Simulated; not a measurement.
# Li vacancy in Li₃VO₄: how the atoms around it move

A Li vacancy in Li₃VO₄, a crystal with space group Pmn2₁: neutral, in a supercell of 63 atoms whose total spin moment was set to 1 μB. The atoms were relaxed with PBEsol.

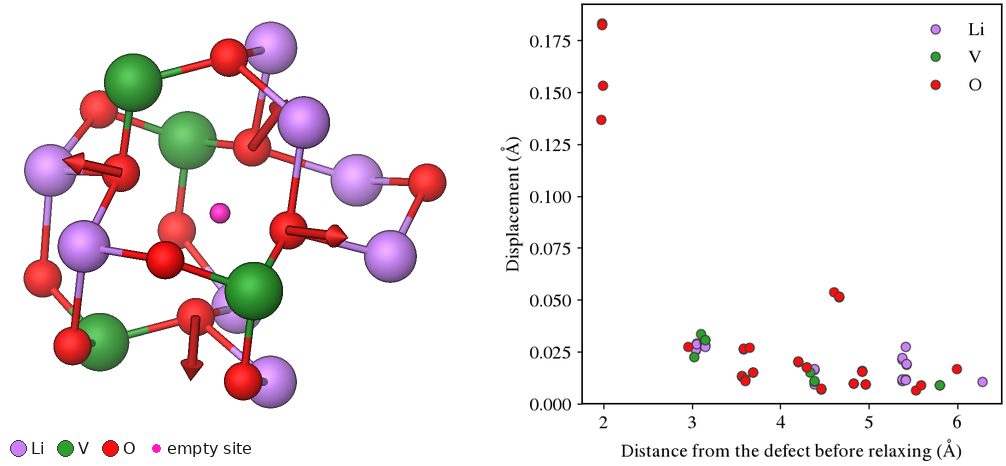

Left: the surroundings of the defect before relaxing, with arrows 8 times as long as the displacements. Right: how far each atom moves.

The nearest neighbours of the empty site are four O. Their distance from it grows from 1.98 to 2.14 Å on average. The largest displacement is 0.18 Å; beyond 4.8 Å, half the shortest distance between a defect and its periodic image, no atom moves by more than 0.03 Å.

Measured cost: 2.8 min on 4 threads of Arm Neoverse V1, shared host (relaxation of atoms, PBEsol, spin-polarised, Li23V8O32, 63 atoms, k-mesh 1×1×1, cutoff 420 eV).
